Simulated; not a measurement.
**CH₄Cl₃NTi: inputs that go wrong**

4 inputs were typed for CH₄Cl₃NTi. Each is run as it stands; the log then has to tell whether the result can be used.

Program: an electronic-structure code, Gaussian basis. Level of theory: the settings change from run to run. These are calculated values, not measurements.

### Step 1. The molecule

An earlier PBE0-D4 in a triple-zeta def2 set relaxation fixed the geometry.

SMILES `C[NH][Ti]([Cl])([Cl])[Cl]`, 10 atoms, charge 0, spin multiplicity 1.

Atoms are counted from 1 here; the program's logs count them from 0.

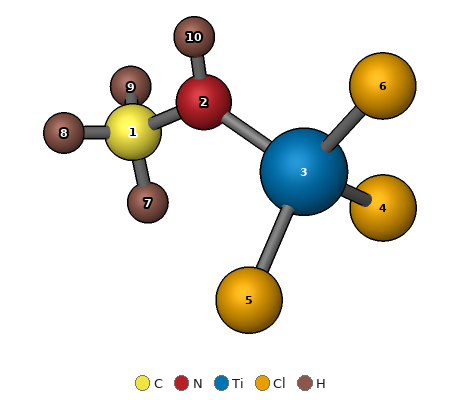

The structure; carbon yellow, nitrogen red, titanium blue, chlorine amber, hydrogen brown; atoms are numbered from 1 in the order of the file.

### Step 2. Try 1

in.yaml reads:

```yaml
crystal:
  periodic: [false, false, false]
  atoms:
    - {symbol: C, position_ang: [0.633377, -1.226805, 0.553875]}
    - {symbol: N, position_ang: [0.405649, 0.200753, 0.515026]}
    - {symbol: Ti, position_ang: [-0.690056, 1.066893, -0.666101]}
    - {symbol: Cl, position_ang: [-2.703150, 0.223488, -0.422477]}
    - {symbol: Cl, position_ang: [0.035913, 0.600993, -2.685791]}
    - {symbol: Cl, position_ang: [-0.580285, 3.192967, -0.179385]}
    - {symbol: H, position_ang: [0.050876, -1.720281, -0.226536]}
    - {symbol: H, position_ang: [1.688189, -1.462876, 0.381339]}
    - {symbol: H, position_ang: [0.326026, -1.649195, 1.515760]}
    - {symbol: H, position_ang: [0.916561, 0.722863, 1.217191]}
basis:
  gaussian: {orbitals: def2-mTZVPP, fitting: {mean_field: cc-pVTZ-jkfit}}
hamiltonian: {xc: {name: revPBE}, dispersion: d4}
output: {forces: true}
```

Launch:

```bash
$ dft run in.yaml --threads 4 --pin off --events-out ev --progress --plain --max-ram 11315MiB
```

The log of the run:

```text
Functional definition: revPBE
  name "revPBE"
  cite "Zhang & Yang, Phys. Rev. Lett. 80, 890 (1998) doi:10.1103/PhysRevLett.80.890"
  cite "Perdew, Burke & Ernzerhof, Phys. Rev. Lett. 77, 3865 (1996) doi:10.1103/PhysRevLett.77.3865"
  parameter kappa = 1.245
  parameter beta = 0.06672455060314922
  exchange = pbe_x(kappa = kappa, mu = beta*pi^2/3)
  correlation = pbe_c(beta = beta)
Error: <dir> the basis set cc-pVTZ-JKFIT has no functions for Ti
```

Wall time 0.05 s (4 threads of Arm Neoverse V2, shared host).

Diagnosis: The program refused the input. The fitting set named has no entry for an element of this molecule. Cure: leave the fitting key out, or name a set that covers all elements and suits the basis.

### Step 3. Try 2

in.yaml reads:

```yaml
crystal:
  periodic: [false, false, false]
  atoms:
    - {symbol: C, position_ang: [0.633377, -1.226805, 0.553875]}
    - {symbol: N, position_ang: [0.405649, 0.200753, 0.515026]}
    - {symbol: Ti, position_ang: [-0.690056, 1.066893, -0.666101]}
    - {symbol: Cl, position_ang: [-2.703150, 0.223488, -0.422477]}
    - {symbol: Cl, position_ang: [0.035913, 0.600993, -2.685791]}
    - {symbol: Cl, position_ang: [-0.580285, 3.192967, -0.179385]}
    - {symbol: H, position_ang: [0.050876, -1.720281, -0.226536]}
    - {symbol: H, position_ang: [1.688189, -1.462876, 0.381339]}
    - {symbol: H, position_ang: [0.326026, -1.649195, 1.515760]}
    - {symbol: H, position_ang: [0.916561, 0.722863, 1.217191]}
basis:
  gaussian: {orbitals: aug-cc-pVDZ, fitting: {mean_field: def2-universal-jkfit}}
magnetization: {spin_polarized: true, initial_magnetization: 4}
hamiltonian: {xc: {name: HSE06}, dispersion: d4}
output: {forces: true}
```

Launched as before.

The log of the run, shortened:

```text
Functional definition: HSE06
  name "HSE06"
  cite "Heyd, Scuseria & Ernzerhof, J. Chem. Phys. 118, 8207 (2003) doi:10.1063/1.1564060"
  cite "Krukau, Vydrov, Izmaylov & Scuseria, J. Chem. Phys. 125, 224106 (2006) doi:10.1063/1.2404663"
  cite "Heyd & Scuseria, J. Chem. Phys. 120, 7274 (2004) doi:10.1063/1.1668634"
  cite "Ernzerhof & Perdew, J. Chem. Phys. 109, 3313 (1998) doi:10.1063/1.476928"
  cite "Perdew, Burke & Ernzerhof, Phys. Rev. Lett. 77, 3865 (1996) doi:10.1103/PhysRevLett.77.3865"
  parent pbe
[...]
  # The whole range is PBE's own exchange, as in plane waves. The composition of these papers is wPBEh.
[...]
872 factors; integrals over basis functions are off by at most 2.4e-1 eV
872 factors; integrals over basis functions are off by at most 1.8e-5 eV
[...]
Atom 0 at     0.633377    -1.226805     0.553875 Å, force    -0.208755     0.458076    -0.168503 eV/Å
Atom 1 at     0.405649     0.200753     0.515026 Å, force     3.449920    -3.483889     3.594154 eV/Å
Atom 2 at    -0.690056     1.066893    -0.666101 Å, force    -2.904833     1.469555    -3.270136 eV/Å
Atom 3 at    -2.703150     0.223488    -0.422477 Å, force    -2.310261    -0.916222     0.298622 eV/Å
Atom 4 at     0.035913     0.600993    -2.685791 Å, force     0.842512    -0.481254    -2.305826 eV/Å
Atom 5 at    -0.580285     3.192967    -0.179385 Å, force     0.224085     2.979676     0.767317 eV/Å
Atom 6 at     0.050876    -1.720281    -0.226536 Å, force    -0.142508     0.060305    -0.163103 eV/Å
Atom 7 at     1.688189    -1.462876     0.381339 Å, force     0.363585     0.025725     0.160981 eV/Å
Atom 8 at     0.326026    -1.649195     1.515760 Å, force     0.092719    -0.012593     0.387447 eV/Å
Atom 9 at     0.916561     0.722863     1.217191 Å, force     0.593536    -0.099379     0.699047 eV/Å
Dipole moment:     0.752973    -0.724976     0.789850 e Å
```

It took 72 s on 4 threads of Arm Neoverse V2, shared host; peak memory 1.7 GiB.

**Diagnosis.** It ended without an error, which proves nothing about the input. The spin is set far too high for this molecule. It asks for 4 unpaired electrons; the ground state has 0. Its energy belongs to an excited spin state, not the ground state. To mend it, set initial_magnetization back to that of the ground state.

### Step 4. Try 3

in.yaml reads:

```yaml
crystal:
  periodic: [false, false, false]
  atoms:
    - {symbol: C, position_ang: [0.663797, -1.263184, 0.618642]}
    - {symbol: N, position_ang: [0.408927, -0.002183, 0.464923]}
    - {symbol: Ti, position_ang: [-0.770957, 1.087245, -0.581396]}
    - {symbol: Cl, position_ang: [-2.645936, 0.211576, -0.330307]}
    - {symbol: Cl, position_ang: [0.159238, 0.508104, -2.810643]}
    - {symbol: Cl, position_ang: [-0.587415, 3.287413, -0.204735]}
    - {symbol: H, position_ang: [-0.161421, -1.692431, -0.123190]}
    - {symbol: H, position_ang: [1.775469, -1.372721, 0.410963]}
    - {symbol: H, position_ang: [0.292263, -1.619072, 1.486488]}
    - {symbol: H, position_ang: [0.849083, 0.845678, 1.162595]}
basis:
  gaussian: {orbitals: cc-pVTZ, fitting: {mean_field: def2-universal-jkfit}}
hamiltonian: {xc: {name: revPBE}}
relax: {f_tol: 0.001, max_steps: 2}
output: {forces: true}
```

Launched as before.

The log of the run:

```text
Functional definition: revPBE
  name "revPBE"
  cite "Zhang & Yang, Phys. Rev. Lett. 80, 890 (1998) doi:10.1103/PhysRevLett.80.890"
  cite "Perdew, Burke & Ernzerhof, Phys. Rev. Lett. 77, 3865 (1996) doi:10.1103/PhysRevLett.77.3865"
  parameter kappa = 1.245
  parameter beta = 0.06672455060314922
  exchange = pbe_x(kappa = kappa, mu = beta*pi^2/3)
  correlation = pbe_c(beta = beta)
872 factors; integrals over basis functions are off by at most 9.6e-1 eV
mean field evaluation 1: about -63256.8926 eV, gradient 8.5e1 eV
mean field evaluation 2: about -63122.5028 eV, gradient 2.0e2 eV
mean field evaluation 4: about -63210.4248 eV, gradient 2.1e2 eV
mean field evaluation 8: about -63273.0307 eV, gradient 2.0e0 eV
mean field evaluation 16: about -63273.0367 eV, gradient 4.1e-4 eV
mean field -63273.03668811 eV, -2325.2412102833 hartree, gradient 2.8e-5 eV, S^2 0.000000; 0 other end points of the search recorded, 0 dependent functions left out
the calculation of the forces begins
reference -63273.03677412 eV, -2325.2412134442 hartree; 45, 45 occupied and 241, 241 virtual orbitals, 872 factors
relax step   1: F+E_penalty+E_count = -63273.03668811 eV  Δ(F+E_penalty+E_count) = +0.000e0 eV  max|allowed force component| = 1.160e1 eV/Å  Δτ_max = 0.0000 Å  (33 SCF iters, accepted)
these checks for a lower state are left out or cut short: starts, cluster_reference, orbital_swaps, neighbouring_geometries, increment
872 factors; integrals over basis functions are off by at most 9.6e-1 eV
mean field -63274.94071496 eV, -2325.3111819797 hartree, gradient 2.0e-5 eV, S^2 0.000000; 0 other end points of the search recorded, 0 dependent functions left out
the calculation of the forces begins
reference -63274.94080066 eV, -2325.3111851291 hartree; 45, 45 occupied and 241, 241 virtual orbitals, 872 factors
relax step   2: F+E_penalty+E_count = -63274.94071496 eV  Δ(F+E_penalty+E_count) = -1.904e0 eV  max|allowed force component| = 4.396e0 eV/Å  Δτ_max = 0.1986 Å  (40 SCF iters, accepted)
Error: geometry relaxation did not converge after 2 steps: max|allowed force component| = 4.40e0 eV/Å (threshold 1.0e-3). Raise `relax.max_steps` over both its present limit and 2, loosen `relax.f_tol`, or start from a geometry closer to equilibrium. Where this run's directory can be resumed (`checkpoint.write`), a resume goes on for up to `relax.max_steps` more
```

Run time: 10 s. Hardware: 4 threads of Arm Neoverse V2, shared host.

Diagnosis: It stopped unconverged. The relaxation is allowed too few steps for its threshold. The start was also shaken off the relaxed geometry, so there is far to go. Fix: raise relax.max_steps.

### Step 5. Try 4

in.yaml reads:

```yaml
crystal:
  periodic: [false, false, false]
  atoms:
    - {symbol: C, position_ang: [0.633377, -1.226805, 0.553875]}
    - {symbol: N, position_ang: [0.405649, 0.200753, 0.515026]}
    - {symbol: Ti, position_ang: [-0.690056, 1.066893, -0.666101]}
    - {symbol: Cl, position_ang: [-2.703150, 0.223488, -0.422477]}
    - {symbol: Cl, position_ang: [0.035913, 0.600993, -2.685791]}
    - {symbol: Cl, position_ang: [-0.580285, 3.192967, -0.179385]}
    - {symbol: H, position_ang: [0.050876, -1.720281, -0.226536]}
    - {symbol: H, position_ang: [1.688189, -1.462876, 0.381339]}
    - {symbol: H, position_ang: [0.326026, -1.649195, 1.515760]}
    - {symbol: H, position_ang: [0.916561, 0.722863, 1.217191]}
basis:
  gaussian: {orbitals: def2-SVPD}
hamiltonian: {xc: {name: M06-2X}}
scf: {lower_state_search: full}
output: {forces: true}
```

Same command.

The log of the run:

```text
Error: YAML parse error: error: line 16 column 19: hamiltonian.xc: no functional is named "M06-2X"; the names, which are not case-sensitive, are SVWN5, SPW92, PBE, PBE0, PBEsol, revPBE, revPBE0, RPBE, rPW86-PBE, HSE06, wPBEh, LC-wPBE, HISS, HF, BLYP, B3LYP, B3LYP5, BHLYP, CAM-B3LYP, r2SCAN, r2SCANh, r2SCAN0, r2SCAN50, B97, wB97, wB97X, wB97X-V, B97M-V, wB97M-V, B2PLYP, B2GP-PLYP, PBE0-DH, PBE-QIDH
  --> <input>:16:19
   |
14 | basis:
15 |   gaussian: {orbitals: def2-SVPD}
16 | hamiltonian: {xc: {name: M06-2X}}
   |                   ^ hamiltonian.xc: no functional is named "M06-2X"; the names, which are not case-sensitive, are SVWN5, SPW92, PBE, PBE0, PBEsol, revPBE, revPBE0, RPBE, rPW86-PBE, HSE06, wPBEh, LC-wPBE, HISS, HF, BLYP, B3LYP, B3LYP5, BHLYP, CAM-B3LYP, r2SCAN, r2SCANh, r2SCAN0, r2SCAN50, B97, wB97, wB97X, wB97X-V, B97M-V, wB97M-V, B2PLYP, B2GP-PLYP, PBE0-DH, PBE-QIDH
17 | scf: {lower_state_search: full}
18 | output: {forces: true}
   |
```

Wall time 0.05 s (4 threads of Arm Neoverse V2, shared host).

What is wrong: The program refused the input. The method's name isn't one that the program takes here. To mend it, name a functional that the program knows.

### Step 6. How the tries ended

```
try               level          ended                                                               cause    time
  1  revPBE/def2-mTZVPP        refused  the fitting set named has no entry for an element of this molecule  0.05 s
  2   HSE06/aug-cc-pVDZ      converged                      the spin is set far too high for this molecule    72 s
  3      revPBE/cc-pVTZ  not converged           the relaxation is allowed too few steps for its threshold    10 s
  4    M06-2X/def2-SVPD        refused             the method's name isn't one that the program takes here  0.05 s
```

**Reading.** 2 refused, 1 converged, 1 not converged. A refusal costs next to no computing time. The dangerous case is the input that converges on a wrong geometry, charge, spin, basis or grid: often only a look at the input shows it.
